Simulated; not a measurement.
# O_i (6-fold void) in Li3VO4 (Pmn2_1), charge −2

One charge state (−2) of a self-interstitial in Li3VO4 (Pmn2_1), run in a cell of 64 host atoms with 1 O put in.

Calculated with an electronic-structure code; plane-wave PAW DFT, PBEsol; relaxation and single points of a defect supercell at fixed charge in a uniform background.

## 1. The structure

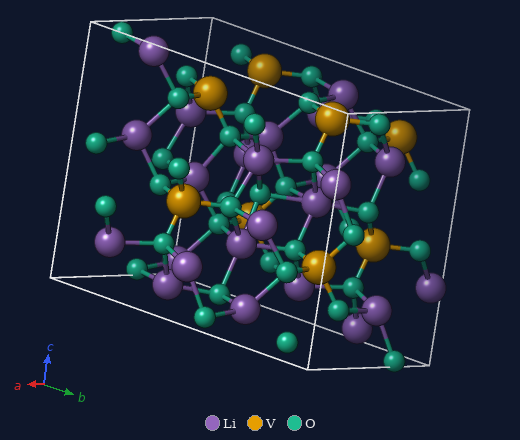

Start, viewed slightly off an axis; lithium purple, vanadium orange, oxygen teal. Bonds to atoms that aren't drawn are left out. Some periodic images of atoms are drawn too.

The cell holds 65 atoms: 24 Li, 8 V and 33 O. Its edges and angles: a = 9.648 Å, b = 9.648 Å, c = 9.648 Å, α = 98.7°, β = 111.7°, γ = 118.7°. It derives from Li3VO4 (space group Pmn2_1). Nearest the centre at fractional (0.414, 0.165, 0.249): O65 at 0.00 Å, Li23 at 2.02 Å, O33 at 2.02 Å, O42 at 2.02 Å, Li5 at 2.03 Å, Li9 at 2.03 Å, O57 at 2.29 Å, O37 at 2.37 Å. The cell carries charge −2.

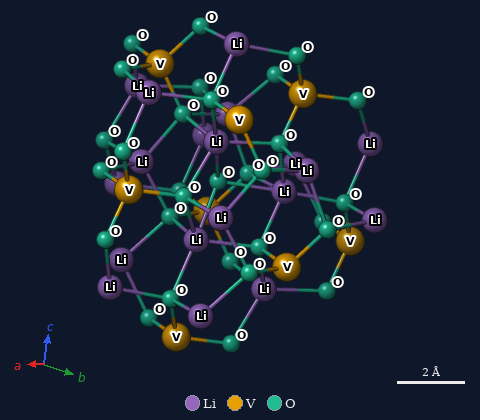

The atoms within 5 Å of the centre.

Known beforehand: the electronic dielectric constant, (3.25, 3.13, 3.33), and the static one, (6.65, 6.29, 7.70), from a response run on this crystal (DFPT, PBEsol) at that run's own cell.

The cell's shortest repeat is 9.6 Å.

The run is spin-polarised, with the moment locked to 2 μB.

## 2. Geometry, PBEsol

Each atom starts 0.05 Å or so off its site in a random direction: a symmetric start keeps its symmetry, and would miss off-centre moves and Jahn–Teller distortions. Forces are taken at one point at (¼, ¼, ¼). The cell holds 2 electrons more than the neutral one, with a uniform background that keeps it neutral on the whole. The moment is locked at 2 μB to get this spin state; other moments, where tried, are runs of their own.

A first try with fixed occupations did not converge (60 cycles in all, 61 s). This run has a Fermi–Dirac width of 0.01 eV.

Input file qm2_M2.relax_smeared/input.yaml:

```yaml
crystal:
  lattice:
    - [-6.28601216, 5.41796067, 4.92165736]
    - [6.28601216, -5.41796067, 4.92165736]
    - [6.28601216, 5.41796067, -4.92165736]
  atoms:
    - { symbol: Li, position: [0.33914451, 0.12883353, 0.45779915] }
    - { symbol: Li, position: [0.33914451, 0.62883353, 0.95779915] }
    - { symbol: Li, position: [0.83914451, 0.12883353, 0.95779915] }
    - { symbol: Li, position: [0.83914451, 0.62883353, 0.45779915] }
    - { symbol: Li, position: [0.42103438, 0.38134536, 0.29220085] }
    - { symbol: Li, position: [0.42103438, 0.88134536, 0.79220085] }
    - { symbol: Li, position: [0.92103438, 0.38134536, 0.79220085] }
    - { symbol: Li, position: [0.92103438, 0.88134536, 0.29220085] }
    - { symbol: Li, position: [0.42103438, 0.12883353, 0.03968902] }
    - { symbol: Li, position: [0.42103438, 0.62883353, 0.53968902] }
    - { symbol: Li, position: [0.92103438, 0.12883353, 0.53968902] }
    - { symbol: Li, position: [0.92103438, 0.62883353, 0.03968902] }
    - { symbol: Li, position: [0.33914451, 0.38134536, 0.71031098] }
    - { symbol: Li, position: [0.33914451, 0.88134536, 0.21031098] }
    - { symbol: Li, position: [0.83914451, 0.38134536, 0.21031098] }
    - { symbol: Li, position: [0.83914451, 0.88134536, 0.71031098] }
    - { symbol: Li, position: [0.08861835, 0.25533765, 0.33328069] }
    - { symbol: Li, position: [0.08861835, 0.75533765, 0.83328069] }
    - { symbol: Li, position: [0.58861835, 0.25533765, 0.83328069] }
    - { symbol: Li, position: [0.58861835, 0.75533765, 0.33328069] }
    - { symbol: Li, position: [0.17205696, 0.25533765, 0.91671931] }
    - { symbol: Li, position: [0.17205696, 0.75533765, 0.41671931] }
    - { symbol: Li, position: [0.67205696, 0.25533765, 0.41671931] }
    - { symbol: Li, position: [0.67205696, 0.75533765, 0.91671931] }
    - { symbol: V, position: [0.08546854, 0.00052658, 0.08494196] }
    - { symbol: V, position: [0.08546854, 0.50052658, 0.58494196] }
    - { symbol: V, position: [0.58546854, 0.00052658, 0.58494196] }
    - { symbol: V, position: [0.58546854, 0.50052658, 0.08494196] }
    - { symbol: V, position: [0.16558462, 0.00052658, 0.66505804] }
    - { symbol: V, position: [0.16558462, 0.50052658, 0.16505804] }
    - { symbol: V, position: [0.66558462, 0.00052658, 0.16505804] }
    - { symbol: V, position: [0.66558462, 0.50052658, 0.66505804] }
    - { symbol: O, position: [0.21519257, 0.1676592, 0.27234663] }
    - { symbol: O, position: [0.21519257, 0.6676592, 0.77234663] }
    - { symbol: O, position: [0.71519257, 0.1676592, 0.77234663] }
    - { symbol: O, position: [0.71519257, 0.6676592, 0.27234663] }
    - { symbol: O, position: [0.41314872, 0.32682811, 0.08632061] }
    - { symbol: O, position: [0.41314872, 0.82682811, 0.58632061] }
    - { symbol: O, position: [0.91314872, 0.32682811, 0.58632061] }
    - { symbol: O, position: [0.91314872, 0.82682811, 0.08632061] }
    - { symbol: O, position: [0.21519257, 0.44284594, 0.54753337] }
    - { symbol: O, position: [0.21519257, 0.94284594, 0.04753337] }
    - { symbol: O, position: [0.71519257, 0.44284594, 0.04753337] }
    - { symbol: O, position: [0.71519257, 0.94284594, 0.54753337] }
    - { symbol: O, position: [0.14531257, 0.44284594, 0.97765337] }
    - { symbol: O, position: [0.14531257, 0.94284594, 0.47765337] }
    - { symbol: O, position: [0.64531257, 0.44284594, 0.47765337] }
    - { symbol: O, position: [0.64531257, 0.94284594, 0.97765337] }
    - { symbol: O, position: [0.14531257, 0.1676592, 0.70246663] }
    - { symbol: O, position: [0.14531257, 0.6676592, 0.20246663] }
    - { symbol: O, position: [0.64531257, 0.1676592, 0.20246663] }
    - { symbol: O, position: [0.64531257, 0.6676592, 0.70246663] }
    - { symbol: O, position: [0.37002561, 0.05452162, 0.81550399] }
    - { symbol: O, position: [0.37002561, 0.55452162, 0.31550399] }
    - { symbol: O, position: [0.87002561, 0.05452162, 0.31550399] }
    - { symbol: O, position: [0.87002561, 0.55452162, 0.81550399] }
    - { symbol: O, position: [0.48901763, 0.05452162, 0.43449601] }
    - { symbol: O, position: [0.48901763, 0.55452162, 0.93449601] }
    - { symbol: O, position: [0.98901763, 0.05452162, 0.93449601] }
    - { symbol: O, position: [0.98901763, 0.55452162, 0.43449601] }
    - { symbol: O, position: [0.49050749, 0.32682811, 0.66367939] }
    - { symbol: O, position: [0.49050749, 0.82682811, 0.16367939] }
    - { symbol: O, position: [0.99050749, 0.32682811, 0.16367939] }
    - { symbol: O, position: [0.99050749, 0.82682811, 0.66367939] }
    - { symbol: O, position: [0.414178, 0.165194, 0.248984] }
  host:
    repeats: [1, 1, 1]
    atoms:
      - { symbol: Li, position: [0.33914451, 0.12883353, 0.45779915] }
      - { symbol: Li, position: [0.33914451, 0.62883353, 0.95779915] }
      # ... 62 more atoms of the perfect host
total_charge: -2
basis:
  ecutwfc: 420
  xc_grid: 2
hamiltonian:
  xc: pbesol
kpoints:
  mp_grid: { grid: [1, 1, 1], shift: [0.25, 0.25, 0.25] }
magnetization:
  spin_polarized: true
  initial_magnetization: 2
  spin_locking: { lock_magnetization: hard }
scf:
  occupations: { method: fermi_dirac, width: 0.01 }
  max_iter: 60
output:
  forces: true
  charged_corrections:
    epsilon: [3.25, 3.13, 3.33]
    static_epsilon: [6.65, 6.29, 7.7]
    defect_position: [0.414178, 0.165194, 0.248984]
relax:
  f_tol: 0.02
  max_steps: 80
  random_displacement: { amplitude: 0.05, seed: 4523 }
checkpoint:
  write: "../qm2_M2.relax_smeared.run"
  compress: false
  write_wavefunctions: true
  write_every: 100000
```

On the command line:

```console
$ dft run input.yaml --threads 4 --pin off --max-ram 7536MiB --backend cpu --events-out ev --progress --plain --runs-dir out
```

Numbers of over 12 decimals in the logs are rounded to 6 here.

The program printed:

```text
[... repeated set-up lines and file paths are left out, and long positions are rounded to six places ...]
Engine: dft, aarch64-unknown-linux-gnu
Pseudopotentials: kind: paw
Pseudopotential: Li, paw, valence charge 3, recommended cutoff 420 eV (normal), Li.paw
Pseudopotential: V, paw, valence charge 13, recommended cutoff 420 eV (normal), V.paw
Pseudopotential: O, paw, valence charge 6, recommended cutoff 420 eV (normal), O.paw
Functional definition: PBEsol
  exchange = pbesol_x
  correlation = pbesol_c
Crystal: 65 atoms, lattice volume = 670.475 Å³
Basis set: ecut = 420 eV, 13091 PW (Γ), exchange–correlation on 144×144×144 points (8 copies of the dense FFT grid, shifted against one another)
Bands: 254, of which v1, the nominal top of the filled ones, is band 188 counted from 1 (187 counted from 0)
Symmetry: 1 space group operations
k-points: 1
Non-local potential: Li, projectors of the file, l = 0: 3, l = 1: 2, l = 2: 1
Non-local potential: V, projectors of the file, l = 0: 3, l = 1: 2, l = 2: 3, l = 3: 1
Non-local potential: O, projectors of the file, l = 0: 2, l = 1: 2, l = 2: 1
PAW form: soft (Blöchl's): semilocal exchange-correlation on the pseudo side does not see the compensation charge
PAW frozen core: V, regenerated for the run's functional, and the local potential with it (the file was generated under x = pbe(κ = 0.804, μ = 0.219515), c = pbe(β = 0.066725))
PAW frozen core: O, regenerated for the run's functional, and the local potential with it (the file was generated under x = pbe(κ = 0.804, μ = 0.219515), c = pbe(β = 0.066725))
PAW one-centre angular grid: Li, 110 points (default); XC on 64 Gauss nodes
PAW one-centre angular grid: V, 590 points (default); XC on 64 Gauss nodes
PAW one-centre angular grid: O, 110 points (default); XC on 64 Gauss nodes
Initial density: superposition of atomic densities (chi_scale 0.1, normalization cell, long waves kept (reshape's long-wave potential 0.26 eV rms))
Starting moments: Σ|m| = 2 μB on 65 of 65 sites
Initial wavefunctions: pseudopotential atomic-orbital guess
Functional: x = pbesol(κ = 0.804, μ = 0.123457), c = pbesol(β = 0.046)
SCF iter   1: F=—  HF=-46422.218395 eV  |F-HF|=—  |Δ(HF+E_count)|=         —  Δρ=3.13e-2 (↑3.06e-2 ↓3.13e-2)  dr2=2.34e1  dr2_m=4.89e-1  M=2.000 μB ∫|m|=2.027 μB  β_m=0.30  ethr=3.10e-3  ⟨swp⟩=5.0  Hψ=1644  notcnv=0  defer=52
preconditioner: auto → Kerker (q_TF=auto, 2.478 Å⁻¹)  [metal: Δε(μ)=0.016 eV  Ē_g=11.748 eV  σ=0.010 eV  W_gap=0.38  n_scr=170 (ndim 8)  ℏωp=23.3 eV  f_vac=0.000  D(μ)=46.93/eV (n_scr^D=516)]
spin=Collinear: Kerker preconditioning applied to the charge; magnetization (m = ρ↑ − ρ↓) channel mixes plain (no charge-response kernel on spin).
SCF iter   2: F=—  HF=-46460.821077 eV  |F-HF|=—  |Δ(HF+E_count)|=    3.86e1  Δρ=2.21e-2 (↑2.08e-2 ↓2.21e-2)  dr2=1.26e1  dr2_m=3.64e-1  M=2.000 μB ∫|m|=2.026 μB  β_m=0.61  ethr=3.10e-3  ⟨swp⟩=2.0  Hψ=623  notcnv=0  defer=100
SCF iter   3: F=—  HF=-46511.592014 eV  |F-HF|=—  |Δ(HF+E_count)|=    5.08e1  Δρ=8.50e-3 (↑8.50e-3 ↓8.44e-3)  dr2=2.21e0  dr2_m=5.79e-2  M=2.000 μB ∫|m|=2.087 μB  β_m=0.80  ethr=3.10e-3  ⟨swp⟩=2.0  Hψ=706  notcnv=0  defer=100
SCF iter   4: F=—  HF=-46512.663047 eV  |F-HF|=—  |Δ(HF+E_count)|=    1.07e0  Δρ=3.87e-3 (↑3.87e-3 ↓3.49e-3)  dr2=3.78e-1  dr2_m=9.21e-3  M=2.000 μB ∫|m|=2.188 μB  β_m=0.90  ethr=5.88e-4  ⟨swp⟩=3.0  Hψ=827  notcnv=0  defer=96
SCF iter   5: F=—  HF=-46512.848274 eV  |F-HF|=—  |Δ(HF+E_count)|=   1.85e-1  Δρ=3.42e-3 (↑3.42e-3 ↓1.64e-3)  dr2=1.59e-1  dr2_m=1.15e-2  M=2.000 μB ∫|m|=2.232 μB  β_m=0.78  ethr=1.01e-4  ⟨swp⟩=4.0  Hψ=936  notcnv=0  defer=96
SCF iter   6: F=—  HF=-46512.863663 eV  |F-HF|=—  |Δ(HF+E_count)|=         —  Δρ=1.00e-3 (↑9.40e-4 ↓1.00e-3)  dr2=2.62e-2  dr2_m=1.47e-3  M=2.000 μB ∫|m|=2.237 μB  β_m=0.78  ethr=4.24e-5  ⟨swp⟩=3.5  Hψ=955  notcnv=0  defer=95
Mixer restart at iter 6: flushing history
SCF iter   7: F=—  HF=-46512.875299 eV  |F-HF|=—  |Δ(HF+E_count)|=   1.16e-2  Δρ=4.86e-4 (↑4.35e-4 ↓4.86e-4)  dr2=8.76e-3  dr2_m=3.29e-4  M=2.000 μB ∫|m|=2.237 μB  β_m=0.89  ethr=6.96e-6  ⟨swp⟩=3.5  Hψ=855  notcnv=0  defer=95
SCF iter   8: F=—  HF=-46512.877330 eV  |F-HF|=—  |Δ(HF+E_count)|=   2.03e-3  Δρ=2.65e-4 (↑2.21e-4 ↓2.65e-4)  dr2=3.48e-3  dr2_m=8.48e-5  M=2.000 μB ∫|m|=2.240 μB  β_m=0.94  ethr=2.33e-6  ⟨swp⟩=2.0  Hψ=825  notcnv=0  defer=95
SCF iter   9: F=—  HF=-46512.877885 eV  |F-HF|=—  |Δ(HF+E_count)|=   5.56e-4  Δρ=5.52e-4 (↑5.52e-4 ↓1.67e-4)  dr2=2.92e-3  dr2_m=5.26e-4  M=2.000 μB ∫|m|=2.238 μB  β_m=0.93  ethr=9.26e-7  ⟨swp⟩=2.0  Hψ=907  notcnv=0  defer=95
SCF iter  10: F=—  HF=-46512.877921 eV  |F-HF|=—  |Δ(HF+E_count)|=   3.59e-5  Δρ=1.45e-4 (↑1.45e-4 ↓9.86e-5)  dr2=4.36e-4  dr2_m=2.56e-5  M=2.000 μB ∫|m|=2.237 μB  β_m=0.90  ethr=7.78e-7  ⟨swp⟩=2.0  Hψ=907  notcnv=0  defer=95
SCF iter  11: F=—  HF=-46512.877881 eV  |F-HF|=—  |Δ(HF+E_count)|=   4.04e-5  Δρ=1.79e-4 (↑1.79e-4 ↓7.44e-5)  dr2=4.04e-4  dr2_m=5.23e-5  M=2.000 μB ∫|m|=2.238 μB  β_m=0.95  ethr=1.16e-7  ⟨swp⟩=2.0  Hψ=919  notcnv=0  defer=95
SCF iter  12: F=—  HF=-46512.877913 eV  |F-HF|=—  |Δ(HF+E_count)|=   3.19e-5  Δρ=8.30e-5 (↑8.30e-5 ↓2.67e-5)  dr2=8.74e-5  dr2_m=1.28e-5  M=2.000 μB ∫|m|=2.237 μB  β_m=0.97  ethr=1.08e-7  ⟨swp⟩=2.0  Hψ=778  notcnv=0  defer=95
[...]
relax step  18: F+E_penalty+E_count = -46517.13896063 eV  Δ(F+E_penalty+E_count) = -1.843e-3 eV  max|allowed force component| = 7.752e-2 eV/Å  Δτ_max = 0.0451 Å  (8 SCF iters, dr2 threshold 8.88e-6 eV, accepted)
relax step  19: F+E_penalty+E_count = -46517.13956596 eV  Δ(F+E_penalty+E_count) = -6.053e-4 eV  max|allowed force component| = 1.748e-1 eV/Å  Δτ_max = 0.0531 Å  (9 SCF iters, dr2 threshold 4.06e-6 eV, accepted)
relax step  20: F+E_penalty+E_count = -46517.14107801 eV  Δ(F+E_penalty+E_count) = -1.512e-3 eV  max|allowed force component| = 2.895e-2 eV/Å  Δτ_max = 0.0164 Å  (8 SCF iters, dr2 threshold 2.07e-5 eV, accepted)
relax step  21: F+E_penalty+E_count = -46517.14114247 eV  Δ(F+E_penalty+E_count) = -6.446e-5 eV  max|allowed force component| = 4.153e-2 eV/Å  Δτ_max = 0.0075 Å  (11 SCF iters, accepted)
relax step  22: F+E_penalty+E_count = -46517.14006003 eV  Δ(F+E_penalty+E_count) = +1.082e-3 eV  max|allowed force component| = 1.287e-1 eV/Å  Δτ_max = 0.0142 Å  (11 SCF iters, rejected (line search))
[...]
relax step  23: F+E_penalty+E_count = -46517.14135033 eV  Δ(F+E_penalty+E_count) = -2.079e-4 eV  max|allowed force component| = 6.962e-3 eV/Å  Δτ_max = 0.0039 Å  (10 SCF iters, accepted)
NSCF: frozen V_eff on 1 k-points
the band table was solved once a step of the walk had ended and its energy, with any forces and stress, was formed, with the checks that follow a solve (1900 applications of the Hamiltonian). They found nothing against the state; [...]
SCF converged after 10 iterations
Stability checked in part: among states of this total moment the steps that led to this state did not find it unstable. No probe was made; neither looks for a lower state of another moment (fixed_total_moment; see scf.lower_state_search)
Magnetization: 2.0000 μB (189.0000 up, 187.0000 down)
Absolute magnetization: 2.1632 μB (∫|ρ↑−ρ↓|, with the PAW one-centre terms)
Spin contamination: 0.0068 ħ² per cell (⟨S²⟩ above its minimum at these occupations)
Per-site moments (μB) at R_I (Å): [(0.000172529, 0.800495), (0.000338043, 0.798183), (0.000231536, 0.789659), [... 62 left out ...]
Free energy (F): -46517.141350 eV
Harris-Foulkes:  -46517.141350 eV  (|F-HF|=1.30e-8)
Internal energy: -46517.127854 eV  (E = F + TS)
E sigma→0 (E₀):  -46517.134602 eV
Entropy (-TS):   -0.013496 eV (-0.208 meV/atom)
Fermi energy:    6.560054 (↑ 7.281940, ↓ 5.016527) eV
--- Per-component energies (eV) ---
  E_band       = -4865.778962
  E_kinetic    = 9036.362870
  E_local      = -29181.157760  (includes V_loc(G=0)·N_el)
  E_nonlocal   = 418.679550
  E_hartree    = 11320.405467
  E_xc         = -3722.922868
  E_vxc        = -4770.662359  (∫ρ·V_xc dr)
  E_paw        = -14173.017435  (= ΣΔE_a)
  E_vpaw       = -3009.895552  (= ΣTr[D̂ρ^β])
  E_aug_tail   = 0.083768  (compensation charges beyond the density's cutoff)
  E_ewald      = -20217.923382
  E_core_change = 2.361934  (= ΣΔE_core)
  E_smearing   = -0.013496  (= −TS)
  E_closure    = 0.000000  (closes the sum)
  E_deformation_potential = -30.332987  (in the stress; not in F)
  Σ components = -46517.141350   (vs F -46517.141350, Δ=0.00e0)
--- Forces (eV/Å), atoms counted from 1 ---
  atom   1  Li     0.00127242    -0.00131751     0.00019795
  atom   2  Li    -0.00009675     0.00017965     0.00023432
  [... 2 atoms left out ...]
  atom   5  Li     0.00111620    -0.00109309    -0.00086336
  [... 3 atoms left out ...]
  atom   9  Li    -0.00023987    -0.00000563     0.00132033
  [... 4 atoms left out ...]
  atom  14  Li    -0.00015325     0.00043106    -0.00003514
  [... 8 atoms left out ...]
  atom  23  Li    -0.00068116     0.00173331     0.00180187
  [... 9 atoms left out ...]
  atom  33  O     -0.00332459    -0.00130711     0.00240789
  [... 3 atoms left out ...]
  atom  37  O     -0.00083973     0.00000671    -0.00147836
  [... 4 atoms left out ...]
  atom  42  O      0.00696171    -0.00227304     0.00278240
  [... 14 atoms left out ...]
  atom  57  O      0.00020355    -0.00291937     0.00055994
  [... 7 atoms left out ...]
  atom  65  O     -0.00280718    -0.00017546    -0.00162830
  max |Σ_I F_I| component: 1.28e-5 eV/Å
--- Charged-cell corrections in eV (Makov–Payne, q = -2.000 e, ε = [6.650, 6.290, 7.700]) ---
  F (periodic)     = -46517.141350  (uncorrected; the corrections below are reported, never added to it)
  E_corr1          = +1.382556  (monopole, q²α_M/2ε̄L, of the cell on which ε is isotropic)
  F Makov-Payne    = -46515.758794  (F + E_corr1; no measured alignment; for a localised charge, not one spread in a band: unchecked)
  no potential alignment in this run, which stands beside a crystal: run the host's input off dft write-host-input, and read the two finished runs by dft place-levels (neither reads a slab, a wire or a sheet, whose cell leaves a vacuum)
--- Band table (eV) ---
  k-point 0 ↑: bands = ["-59.6102", "-59.5952", "-59.5849", "-59.5528", [... 246 left out ...] "13.9071", "14.0178", "14.0882", "14.1088"]
  k-point 0 ↓: bands = ["-59.5390", "-59.5318", "-59.4906", "-59.4667", [... 246 left out ...] "13.9232", "14.0344", "14.1076", "14.1359"]
--- Relaxed structure (23 steps of the walk, 19 accepted, 0 SCFs on fresh bases) ---
  F+E_penalty+E_count = -46517.14135033 eV   max|allowed force component| = 6.962e-3 eV/Å
  atoms:
    - { symbol: Li, position: [0.334396, 0.128137, 0.447932] }
    - { symbol: Li, position: [0.339120, 0.633783, 0.959779] }
    [... 2 atoms left out ...]
    - { symbol: Li, position: [0.402350, 0.356441, 0.281490] }
    [... 3 atoms left out ...]
    - { symbol: Li, position: [0.430394, 0.144859, 0.049031] }
    [... 4 atoms left out ...]
    - { symbol: Li, position: [0.332965, 0.888190, 0.209703] }
    [... 8 atoms left out ...]
    - { symbol: Li, position: [0.638988, 0.237262, 0.395208] }
    [... 9 atoms left out ...]
    - { symbol: O, position: [0.183321, 0.167582, 0.284768] }
    [... 3 atoms left out ...]
    - { symbol: O, position: [0.419880, 0.344822, 0.080806] }
    [... 4 atoms left out ...]
    - { symbol: O, position: [0.145085, 0.860360, 0.011232] }
    [... 14 atoms left out ...]
    - { symbol: O, position: [0.495772, 0.050681, 0.452680] }
    [... 7 atoms left out ...]
    - { symbol: O, position: [0.347559, 0.099502, 0.198079] }
```

Elapsed: 9.5 min, on 4 threads of Arm Neoverse V2, shared host; peak memory 2.2 GiB; 37 min of CPU time.

[end of part 1 of 2]

[Logs are printed without paths, hosts, clocks, repeated set-up lines and the standing remarks that a program may print on its own settings, such as how far it seeks lower states.]

[Hosts, paths, dates, database ids (printed as entryN), source tags and the programs' standing remarks are cut or masked in the printed files.]

[A defect's name tells the site on which it was built; relaxed atoms can leave that site.]

[For some hosts the program warned that the k-mesh of the response run may be too coarse for force constants and the static dielectric constant; such warnings are not shown here.]
